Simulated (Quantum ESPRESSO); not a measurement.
# Li2O (Fm-3m): from the cell to the phonon bands, part 3 of 5

How does Li2O (Fm-3m) vibrate, and is this structure a minimum?

Quantum ESPRESSO 7.5; DFT PBE, scalar-relativistic, plane waves, PseudoDojo norm-conserving pseudopotentials.

So far, highest frequency (cm⁻¹): step 7 (dispersion) 716.

## Step 9: Modes with the sum rule

A rigid shift of the crystal must cost nothing, but grids and finite bases break this; the acoustic sum rule is imposed before the matrix is diagonalised again. With Born charges the intensities follow, and the static dielectric tensor.

File dynmat.in:

```
 &input
    fildyn='x.dyn1',
    asr='simple',
    fileig='dynmat.eig',
    lperm=.true.,
 /
```

The run is started by

```bash
> dynmat.x -in dynmat.in > dynmat.out
```

Output:

```text
[banner, memory and clock lines left out]
Program DYNMAT v.7.5

     Reading Dynamical Matrix from file x.dyn1
     ...Force constants read
     ...epsilon and Z* read
     A direction for q was not specified:TO-LO splitting will be absent

     Polarizability (A^3 units)
     multiply by 0.611863 for Clausius-Mossotti correction
         3.739405   -0.000000   -0.000000
        -0.000000    3.739405   -0.000000
         0.000000   -0.000000    3.739405

     IR activities are in (D/A)^2/amu units

# mode   [cm-1]    [THz]      IR
    1     -0.00   -0.0000    0.0000
    2     -0.00   -0.0000    0.0000
    3      0.00    0.0000    0.0000
    4    425.79   12.7648   10.1932
    5    425.79   12.7648   10.1932
    6    425.79   12.7648   10.1932
    7    521.78   15.6425    0.0000
    8    521.78   15.6425    0.0000
    9    521.78   15.6425    0.0000

Electronic dielectric permittivity tensor (relative, adimensional)
         2.903055   -0.000000   -0.000000
        -0.000000    2.903055   -0.000000
         0.000000   -0.000000    2.903055

 ... with zone-center polar mode contributions
         7.759481    0.000000    0.000000
         0.000000    7.759481    0.000000
         0.000000    0.000000    7.759481

[end of the log left out, with the tail of the file of modes that dynmat.x writes under the same name]
```

It took 0.45 s on 1 thread of Arm Neoverse V1, shared host.

Numbers from this step:

- highest optical zone-centre mode (no LO-TO term): 521.8 cm⁻¹
- mean static dielectric constant: 7.760

Unit eigenvectors of the mass-weighted matrix after the sum rule; no LO-TO term. Modes at Γ, with each element's share of the kinetic energy:

| mode | frequency (cm⁻¹) | symmetry | Li % | O % |
| --- | --- | --- | --- | --- |
| 1 | 0.0 | acoustic | 46 | 54 |
| 2 | 0.0 | acoustic | 46 | 54 |
| 3 | 0.0 | acoustic | 46 | 54 |
| 4 | 425.8 | T1u | 54 | 46 |
| 5 | 425.8 | T1u | 54 | 46 |
| 6 | 425.8 | T1u | 54 | 46 |
| 7 | 521.8 | T2g | 100 | 0 |
| 8 | 521.8 | T2g | 100 | 0 |
| 9 | 521.8 | T2g | 100 | 0 |

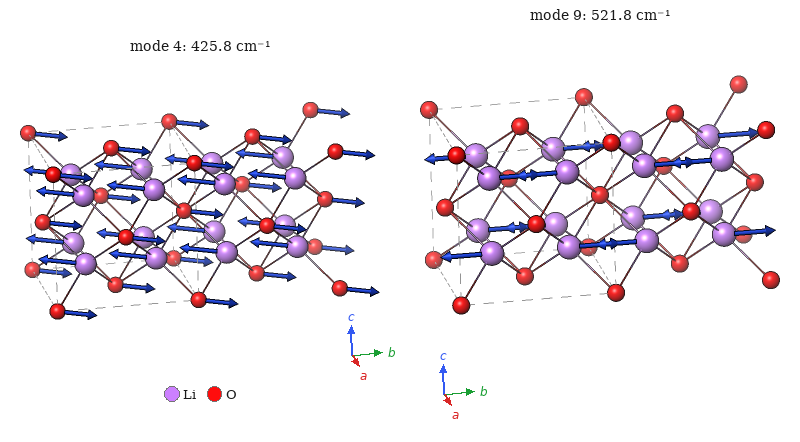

Displacement patterns of modes 4 and 9 at Γ; arrows are exaggerated. 1×2×1 conventional cells are drawn. Some periodic images of atoms are drawn too.

Degenerate modes summed, no LO-TO term. Infrared lines, with heights relative to the strongest:

| position (cm⁻¹) | lines merged | label | IR intensity, relative |
| --- | --- | --- | --- |
| 426 | 3 | T1u | 100 |
| 522 | 3 | T2g | 0.0 |

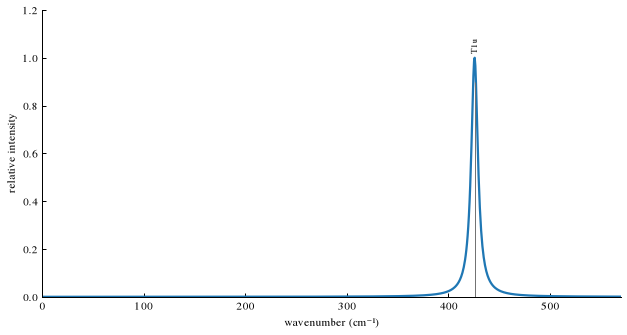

The infrared spectrum, broadened with Lorentzians of width 8 cm⁻¹; bars mark the lines.

Static dielectric tensor (ions relaxed, fixed cell):

```
7.76 0.00 0.00
0.00 7.76 0.00
0.00 0.00 7.76
```

The rule moves no optical mode by more than 0.2 cm⁻¹.

## Step 10: Check by a frozen phonon

The atoms are moved along one mode, by 0.015 Å at most in any Cartesian component, and the restoring forces give its frequency without the response code: a check of the response kernel of this functional.

File frozen.in:

```
 &control
    calculation='scf',
    prefix='x',
    outdir='./tmp',
    pseudo_dir='./pseudo',
    tprnfor=.true.,
 /
 &system
    ibrav=0,
    nat=3,
    ntyp=2,
    ecutwfc=92.0,
    occupations='fixed',
    nbnd=8,
 /
 &electrons
    conv_thr=1.0d-11,
    mixing_beta=0.7,
    electron_maxstep=100,
 /
ATOMIC_SPECIES
 Li      6.9400  Li.upf
 O      15.9990  O.upf
CELL_PARAMETERS angstrom
    -2.311232852    0.000000000    2.311232852
     0.000000000    2.311232852    2.311232852
    -2.311232852    2.311232852    0.000000000
ATOMIC_POSITIONS crystal
 Li     0.746754979   0.753245021   0.753245021
 Li     0.253245021   0.246754979   0.246754979
 O      0.000000000   0.000000000   0.000000000
K_POINTS automatic
 8 8 8 0 0 0
```

The run is started by

```bash
> OMP_NUM_THREADS=1 mpirun -n 4 pw.x -nk 4 -in frozen.in > frozen.out
```

Output:

```text
[banners, grids, parts of the stress and lines that vanish by symmetry left out]
[banner, memory and clock lines left out]
Program PWSCF v.7.5

     Message from routine setup:
     using ibrav=0 with symmetry is DISCOURAGED, use correct ibrav instead

     G-vector sticks info

     bravais-lattice index     =            0
     lattice parameter (alat)  =       6.1767  a.u.
     unit-cell volume          =     166.6317 (a.u.)^3
     number of atoms/cell      =            3
     number of atomic types    =            2
     number of electrons       =        12.00
     number of Kohn-Sham states=            8
     kinetic-energy cutoff     =      92.0000  Ry
     charge density cutoff     =     368.0000  Ry
     scf convergence threshold =      1.0E-11
     mixing beta               =       0.7000
     number of iterations used =            8  plain     mixing
     Exchange-correlation= PBE
                           (   1   4   3   4   0   0   0)

     celldm(1)=   6.176715  celldm(2)=   0.000000  celldm(3)=   0.000000
     celldm(4)=   0.000000  celldm(5)=   0.000000  celldm(6)=   0.000000

     crystal axes: (cart. coord. in units of alat)
               a(1) = (  -0.707107   0.000000   0.707107 )
               a(2) = (   0.000000   0.707107   0.707107 )
               a(3) = (  -0.707107   0.707107   0.000000 )

     reciprocal axes: (cart. coord. in units 2 pi/alat)
               b(1) = ( -0.707107 -0.707107  0.707107 )
               b(2) = (  0.707107  0.707107  0.707107 )
               b(3) = ( -0.707107  0.707107 -0.707107 )

     PseudoPot. # 1 for Li read from file:
     ./pseudo/Li.upf
     Pseudo is Norm-conserving, Zval =  3.0
     Using radial grid of 1944 points,  4 beta functions with:
                l(1) =   0
                l(2) =   0
                l(3) =   1
                l(4) =   1

     PseudoPot. # 2 for O  read from file:
     ./pseudo/O.upf
     Pseudo is Norm-conserving + core correction, Zval =  6.0
     Using radial grid of  936 points,  5 beta functions with:
                l(1) =   0
                l(2) =   0
                l(3) =   1
                l(4) =   1
                l(5) =   2

     atomic species   valence    mass     pseudopotential
     Li                3.00     6.94000     Li( 1.00)
     O                 6.00    15.99900     O ( 1.00)

      8 Sym. Ops., with inversion, found

   Cartesian axes

     site n.     atom                  positions (alat units)
         1        Li     tau(   1) = (  -1.0606602   1.0652493   1.0606602  )
         2        Li     tau(   2) = (  -0.3535534   0.3489642   0.3535534  )
         3        O      tau(   3) = (   0.0000000   0.0000000   0.0000000  )

     number of k points=    95
                       cart. coord. in units 2pi/alat
        k(    1) = (   0.0000000   0.0000000   0.0000000), wk =   0.0039062
        k(    2) = (  -0.0883883   0.0883883  -0.0883883), wk =   0.0156250
        k(    3) = (  -0.1767767   0.1767767  -0.1767767), wk =   0.0156250
        [... further k-points left out ...]

     Dense  grid:    19795 G-vectors     FFT dimensions: (  40,  40,  40)

     Initial potential from superposition of free atoms

     starting charge      11.9909, renormalised to      12.0000
     Starting wfcs are    8 randomized atomic wfcs

     per-process dynamical memory:    23.7 Mb

     Self-consistent Calculation

     iteration #  1     ecut=    92.00 Ry     beta= 0.70
     Davidson diagonalization with overlap
     ethr =  1.00E-02,  avg # of iterations =  4.4

     total energy              =     -61.92928218 Ry
     estimated scf accuracy    <       0.45989169 Ry

     iteration #  2     ecut=    92.00 Ry     beta= 0.70
     Davidson diagonalization with overlap
     ethr =  3.83E-03,  avg # of iterations =  2.0

     total energy              =     -62.02851017 Ry
     estimated scf accuracy    <       0.60767155 Ry

     iteration #  3     ecut=    92.00 Ry     beta= 0.70
     Davidson diagonalization with overlap
     ethr =  3.83E-03,  avg # of iterations =  2.1

     total energy              =     -62.13846465 Ry
     estimated scf accuracy    <       0.00264662 Ry

     iteration #  4     ecut=    92.00 Ry     beta= 0.70
     Davidson diagonalization with overlap
     ethr =  2.21E-05,  avg # of iterations =  4.0

     total energy              =     -62.13872923 Ry
     estimated scf accuracy    <       0.00154023 Ry

     iteration #  5     ecut=    92.00 Ry     beta= 0.70
     Davidson diagonalization with overlap
     ethr =  1.28E-05,  avg # of iterations =  2.0

     total energy              =     -62.13895912 Ry
     estimated scf accuracy    <       0.00001108 Ry

     iteration #  6     ecut=    92.00 Ry     beta= 0.70
     Davidson diagonalization with overlap
     ethr =  9.23E-08,  avg # of iterations =  3.4

     total energy              =     -62.13896359 Ry
     estimated scf accuracy    <       0.00000622 Ry

     iteration #  7     ecut=    92.00 Ry     beta= 0.70
     Davidson diagonalization with overlap
     ethr =  5.19E-08,  avg # of iterations =  1.8

     total energy              =     -62.13896411 Ry
     estimated scf accuracy    <       0.00000030 Ry

     iteration #  8     ecut=    92.00 Ry     beta= 0.70
     Davidson diagonalization with overlap
     ethr =  2.48E-09,  avg # of iterations =  2.1

     total energy              =     -62.13896422 Ry
     estimated scf accuracy    <       0.00000003 Ry

     iteration #  9     ecut=    92.00 Ry     beta= 0.70
     Davidson diagonalization with overlap
     ethr =  2.22E-10,  avg # of iterations =  1.0

     total energy              =     -62.13896421 Ry
     estimated scf accuracy    <       0.00000001 Ry

     iteration # 10     ecut=    92.00 Ry     beta= 0.70
     Davidson diagonalization with overlap
     ethr =  8.94E-11,  avg # of iterations =  2.0

     End of self-consistent calculation

          k = 0.0000 0.0000 0.0000 (  2445 PWs)   bands (ev):

   -40.1629 -39.8350 -12.6002   2.7587   2.7880   2.8155   8.0531  14.7378

          k =-0.0884 0.0884-0.0884 (  2508 PWs)   bands (ev):

   -40.1485 -39.8457 -12.5698   2.2921   2.6872   2.7273   8.4746  14.7527

     [... levels at further k-points left out ...]

     highest occupied, lowest unoccupied level (ev):     2.8155    7.7896

!    total energy              =     -62.13896421 Ry
     estimated scf accuracy    <          6.5E-12 Ry

     The total energy is the sum of the following terms:
     one-electron contribution =     -24.64169672 Ry
     hartree contribution      =      15.04884368 Ry
     xc contribution           =     -15.34894985 Ry
     ewald contribution        =     -37.19716132 Ry

     convergence has been achieved in  10 iterations

     Forces acting on atoms (cartesian axes, Ry/au):

     atom    1 type  1   force =    -0.00000000   -0.00405490   -0.00000000
     atom    2 type  1   force =    -0.00000000    0.00405490   -0.00000000
     atom    3 type  2   force =     0.00000000    0.00000000    0.00000000

     Total force =     0.005734     Total SCF correction =     0.000000

     XML data file, charge density, pseudopotentials, collected wavefunctions
```

The job ended after 9 s (4 MPI ranks; 36 s of CPU time).

Numbers from this step:

```
gap on the k-mesh              : 4.974 eV
frequency from the forces      : 521.9 cm⁻¹
frequency from linear response : 521.8 cm⁻¹
```

The forces give 521.9 cm⁻¹ against 521.8 cm⁻¹ from linear response after the sum rule.

## Step 11: A frozen mode

The atoms are moved along one mode, by 0.015 Å at most in any Cartesian component, and the restoring forces give its frequency without the response code: a check of the response kernel of this functional.

Changes to frozen.in since step 10:

```diff
@@ -28,5 +28,5 @@
 ATOMIC_POSITIONS crystal
- Li     0.746754979   0.753245021   0.753245021
- Li     0.253245021   0.246754979   0.246754979
- O      0.000000000   0.000000000   0.000000000
+ Li     0.754170342   0.746843287   0.746666670
+ Li     0.254170342   0.246843287   0.246666670
+ O     -0.003617820   0.002738653   0.002892065
 K_POINTS automatic
```

Output:

```text
[banner, memory and clock lines left out]
Program PWSCF v.7.5

     G-vector sticks info

     bravais-lattice index     =            0
     lattice parameter (alat)  =       6.1767  a.u.
     unit-cell volume          =     166.6317 (a.u.)^3
     number of atoms/cell      =            3
     number of atomic types    =            2
     number of electrons       =        12.00
     number of Kohn-Sham states=            8
     kinetic-energy cutoff     =      92.0000  Ry
     charge density cutoff     =     368.0000  Ry
     scf convergence threshold =      1.0E-11
     mixing beta               =       0.7000
     number of iterations used =            8  plain     mixing
     Exchange-correlation= PBE
                           (   1   4   3   4   0   0   0)

     celldm(1)=   6.176715  celldm(2)=   0.000000  celldm(3)=   0.000000
     celldm(4)=   0.000000  celldm(5)=   0.000000  celldm(6)=   0.000000

     crystal axes: (cart. coord. in units of alat)
               a(1) = (  -0.707107   0.000000   0.707107 )
               a(2) = (   0.000000   0.707107   0.707107 )
               a(3) = (  -0.707107   0.707107   0.000000 )

     reciprocal axes: (cart. coord. in units 2 pi/alat)
               b(1) = ( -0.707107 -0.707107  0.707107 )
               b(2) = (  0.707107  0.707107  0.707107 )
               b(3) = ( -0.707107  0.707107 -0.707107 )

     PseudoPot. # 1 for Li read from file:
     ./pseudo/Li.upf
     Pseudo is Norm-conserving, Zval =  3.0
     Using radial grid of 1944 points,  4 beta functions with:
                l(1) =   0
                l(2) =   0
                l(3) =   1
                l(4) =   1

     PseudoPot. # 2 for O  read from file:
     ./pseudo/O.upf
     Pseudo is Norm-conserving + core correction, Zval =  6.0
     Using radial grid of  936 points,  5 beta functions with:
                l(1) =   0
                l(2) =   0
                l(3) =   1
                l(4) =   1
                l(5) =   2

     atomic species   valence    mass     pseudopotential
     Li                3.00     6.94000     Li( 1.00)
     O                 6.00    15.99900     O ( 1.00)

     No symmetry found

   Cartesian axes

     site n.     atom                  positions (alat units)
         1        Li     tau(   1) = (  -1.0612520   1.0560710   1.0613769  )
         2        Li     tau(   2) = (  -0.3541452   0.3489642   0.3542701  )
         3        O      tau(   3) = (   0.0005132   0.0039815  -0.0006217  )

     number of k points=   260

     Number of k-points >= 100: set verbosity='high' to print them.

     Dense  grid:    19795 G-vectors     FFT dimensions: (  40,  40,  40)

     Initial potential from superposition of free atoms

     starting charge      11.9909, renormalised to      12.0000
     Starting wfcs are    8 randomized atomic wfcs

     per-process dynamical memory:    35.3 Mb

     Self-consistent Calculation

     iteration #  1     ecut=    92.00 Ry     beta= 0.70
     Davidson diagonalization with overlap
     ethr =  1.00E-02,  avg # of iterations =  4.5

     total energy              =     -61.92920824 Ry
     estimated scf accuracy    <       0.46005897 Ry

     iteration #  2     ecut=    92.00 Ry     beta= 0.70
     Davidson diagonalization with overlap
     ethr =  3.83E-03,  avg # of iterations =  2.0

     total energy              =     -62.02855955 Ry
     estimated scf accuracy    <       0.60739083 Ry

     iteration #  3     ecut=    92.00 Ry     beta= 0.70
     Davidson diagonalization with overlap
     ethr =  3.83E-03,  avg # of iterations =  2.0

     total energy              =     -62.13842969 Ry
     estimated scf accuracy    <       0.00264493 Ry

     iteration #  4     ecut=    92.00 Ry     beta= 0.70
     Davidson diagonalization with overlap
     ethr =  2.20E-05,  avg # of iterations =  3.9

     total energy              =     -62.13869938 Ry
     estimated scf accuracy    <       0.00156508 Ry

     iteration #  5     ecut=    92.00 Ry     beta= 0.70
     Davidson diagonalization with overlap
     ethr =  1.30E-05,  avg # of iterations =  2.1

     total energy              =     -62.13892407 Ry
     estimated scf accuracy    <       0.00001286 Ry

     iteration #  6     ecut=    92.00 Ry     beta= 0.70
     Davidson diagonalization with overlap
     ethr =  1.07E-07,  avg # of iterations =  3.2

     total energy              =     -62.13892959 Ry
     estimated scf accuracy    <       0.00000722 Ry

     iteration #  7     ecut=    92.00 Ry     beta= 0.70
     Davidson diagonalization with overlap
     ethr =  6.01E-08,  avg # of iterations =  1.9

     total energy              =     -62.13893025 Ry
     estimated scf accuracy    <       0.00000031 Ry

     iteration #  8     ecut=    92.00 Ry     beta= 0.70
     Davidson diagonalization with overlap
     ethr =  2.58E-09,  avg # of iterations =  2.0

     total energy              =     -62.13893036 Ry
     estimated scf accuracy    <       0.00000003 Ry

     iteration #  9     ecut=    92.00 Ry     beta= 0.70
     Davidson diagonalization with overlap
     ethr =  2.71E-10,  avg # of iterations =  1.0

     total energy              =     -62.13893035 Ry
     estimated scf accuracy    <       0.00000001 Ry

     iteration # 10     ecut=    92.00 Ry     beta= 0.70
     Davidson diagonalization with overlap
     ethr =  8.93E-11,  avg # of iterations =  2.0

     total energy              =     -62.13893036 Ry
     estimated scf accuracy    <          2.2E-10 Ry

     iteration # 11     ecut=    92.00 Ry     beta= 0.70
     Davidson diagonalization with overlap
     ethr =  1.82E-12,  avg # of iterations =  1.1

     total energy              =     -62.13893036 Ry
     estimated scf accuracy    <          3.0E-11 Ry

     iteration # 12     ecut=    92.00 Ry     beta= 0.70
     Davidson diagonalization with overlap
     ethr =  2.49E-13,  avg # of iterations =  2.0

     End of self-consistent calculation

     Number of k-points >= 100: set verbosity='high' to print the bands.

     highest occupied, lowest unoccupied level (ev):     2.7885    7.7887

!    total energy              =     -62.13893036 Ry
     estimated scf accuracy    <          2.9E-13 Ry

     The total energy is the sum of the following terms:
     one-electron contribution =     -24.64416541 Ry
     hartree contribution      =      15.05032289 Ry
     xc contribution           =     -15.34911116 Ry
     ewald contribution        =     -37.19597668 Ry

     convergence has been achieved in  12 iterations

     Forces acting on atoms (cartesian axes, Ry/au):

     atom    1 type  1   force =     0.00030313    0.00269349   -0.00038502
     atom    2 type  1   force =     0.00039594    0.00270548   -0.00046165
     atom    3 type  2   force =    -0.00069906   -0.00539896    0.00084667

     Total force =     0.006748     Total SCF correction =     0.000000

     XML data file, charge density, pseudopotentials, collected wavefunctions
```

The job ended after 26 s (4 MPI ranks; 1.7 min of CPU time).

This step gave:

- gap on the k-mesh: 5.000 eV
- frequency from the forces: 425.8 cm⁻¹
- frequency from linear response: 425.8 cm⁻¹

The forces give 425.8 cm⁻¹ against 425.8 cm⁻¹ from linear response after the sum rule.

## Step 12: Sum rules set otherwise: a sum rule for molecules or wires on a crystal

This rule also removes rotations, which suits molecules and not a crystal; it is tried to see the harm.

File dynmat.in:

```
 &input
    fildyn='x.dyn1',
    asr='zero-dim',
    fileig='dynmat.eig',
    lperm=.true.,
 /
```

The run is started by

```bash
> dynmat.x -in dynmat.in > dynmat.out
```

Output:

```text
[banner, memory and clock lines left out]
Program DYNMAT v.7.5

     Reading Dynamical Matrix from file x.dyn1
     ...Force constants read
     ...epsilon and Z* read
     Acoustic Sum Rule: || Z*(ASR) - Z*(orig)|| =    2.372583E+00
     Acoustic Sum Rule: ||dyn(ASR) - dyn(orig)||=    2.105643E-01
     A direction for q was not specified:TO-LO splitting will be absent

     Polarizability (A^3 units)
     multiply by 0.611863 for Clausius-Mossotti correction
         3.739405   -0.000000   -0.000000
        -0.000000    3.739405   -0.000000
         0.000000   -0.000000    3.739405

     IR activities are in (D/A)^2/amu units

# mode   [cm-1]    [THz]      IR
    1     -0.00   -0.0000    0.0000
    2     -0.00   -0.0000    0.0000
    3     -0.00   -0.0000    0.0000
    4     -0.00   -0.0000    0.0000
    5      0.00    0.0000    0.0000
    6    425.91   12.7686   10.1932
    7    484.79   14.5336    5.8822
    8    484.79   14.5336    5.8822
    9    521.65   15.6386    0.0000

Electronic dielectric permittivity tensor (relative, adimensional)
         2.903055   -0.000000   -0.000000
        -0.000000    2.903055   -0.000000
         0.000000   -0.000000    2.903055

 ... with zone-center polar mode contributions
         5.962140   -0.897230   -0.897230
        -0.897230    5.962140    0.897230
        -0.897230    0.897230    5.962140

[end of the log left out, with the tail of the file of modes that dynmat.x writes under the same name]
```

Elapsed: 0.45 s, on 1 thread.

The run ended normally, but on settings that are not sound.

The fault: a sum rule for molecules or wires on a crystal; 2 optical modes are projected out to zero frequency, as if they were rotations, and the static dielectric tensor is spoilt.

For a crystal the rule has to be 'simple' or 'crystal'.

Zone-centre frequencies as printed; negative means imaginary. Modes:

| mode | frequency (cm⁻¹) |
| --- | --- |
| 1 | 0 |
| 2 | 0 |
| 3 | 0 |
| 4 | 0 |
| 5 | 0 |
| 6 | 425.9 |
| 7 | 484.8 |
| 8 | 484.8 |
| 9 | 521.6 |

(Part 3 of 5 ends here.)

[Host names and launcher messages were left out of these logs when they were recorded.]

[Logs are printed without paths, hosts, clocks, repeated set-up lines and the standing remarks that a program may print on its own settings, such as how far it seeks lower states.]

[Hosts, paths, dates, database ids (printed as entryN), source tags and the programs' standing remarks are cut or masked in the printed files.]
